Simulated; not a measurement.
# Charge states of H_F in NaAsF₆

H on an F site (H_F) in NaAsF₆ (R3̄), in a supercell of 64 atoms. The energies are PBEsol results of an electronic-structure code. Formation energies are given with chemical potentials of the pure elements. For F that is the F-rich limit. Other conditions shift all charge states alike, by an amount that depends on the compounds of H too. The solid line is the lowest formation energy, dotted lines continue each charge state, and the slope is the charge.

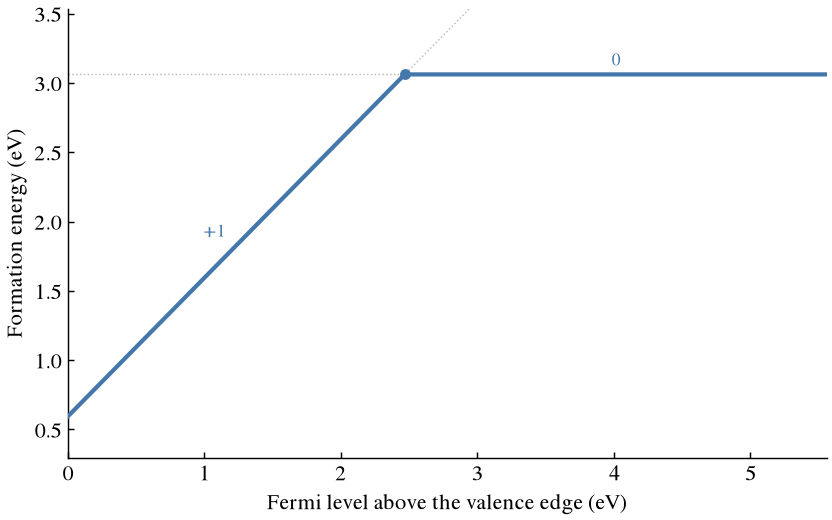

## Questions

1. Which charge state is the lowest with the Fermi level 4.4 eV above the valence edge, and what does the defect cost there?
2. Where is the level ε(+1/0)?
3. Does it act as a donor or an acceptor when the Fermi level is in the middle of the gap?

## Answers

1. 0, at 3.06 eV.
2. 2.47 eV above the valence edge, which is 3.09 eV below the conduction edge.
3. Neither: it is neutral there.

Charge states from +1 to −1 were run. In charge state −1 carriers would sit in a band of the host, so it is left out. The corrections for finite cell size reach 0.41 eV. PBEsol gives a gap of 5.56 eV, probably less than the measured one, and it can misplace deep levels by an eV or more. The chemical potential of H is that of the pure element; where a compound with the host's elements holds it more firmly, the true limit is lower, which raises all these energies alike and leaves the levels alone. The host's structure is taken as given; whether NaAsF₆ has it at room conditions isn't tested.

Unless a measurement is named, the values are calculated.

Measured cost of this study's runs, whether or not they are used above, all on 4 threads of Arm Neoverse V1, shared host:

| run | level | formula | atoms | charge | k-mesh | cutoff | runs | wall time |
| --- | --- | --- | --- | --- | --- | --- | --- | --- |
| relaxation of atoms | PBEsol, spin-polarised | Na8As8HF47 | 64 | -1 | 1×1×1 | 420 eV | 1 | 5.2 min |
| relaxation of atoms | PBEsol | Na8As8HF47 | 64 | 0 | 1×1×1 | 420 eV | 1 | 95 s |
| relaxation of atoms | PBEsol, spin-polarised | Na8As8HF47 | 64 | +1 | 1×1×1 | 420 eV | 1 | 23 min |
| relaxation of atoms and bands | PBEsol | NaAsF6 | 8 | 0 | 2×2×2 | 420 eV | 1 | 7.2 s |
| SCF and fields at the nuclei, from a saved state | PBEsol, spin-polarised | Na8As8HF47 | 64 | -1 | 2×2×2 | 420 eV | 1 | 4.6 min |
| SCF, from a saved state | PBEsol | Na8As8HF47 | 64 | 0 | 2×2×2 | 420 eV | 3 | 95 s to 2.6 min each |
| SCF and fields at the nuclei, from a saved state | PBEsol, spin-polarised | Na8As8HF47 | 64 | +1 | 2×2×2 | 420 eV | 1 | 4 min |
| SCF and bands | PBEsol | NaAsF6 | 8 | 0 | 4×4×4 | 420 eV | 1 | 9.6 s |
| place-levels (post-processing) | PBEsol | Na8As8HF47 | 64 | 0 | – | – | 1 | 0.86 s |

Each time is that of one step. Some steps read the files of earlier runs, which need not all be listed here.
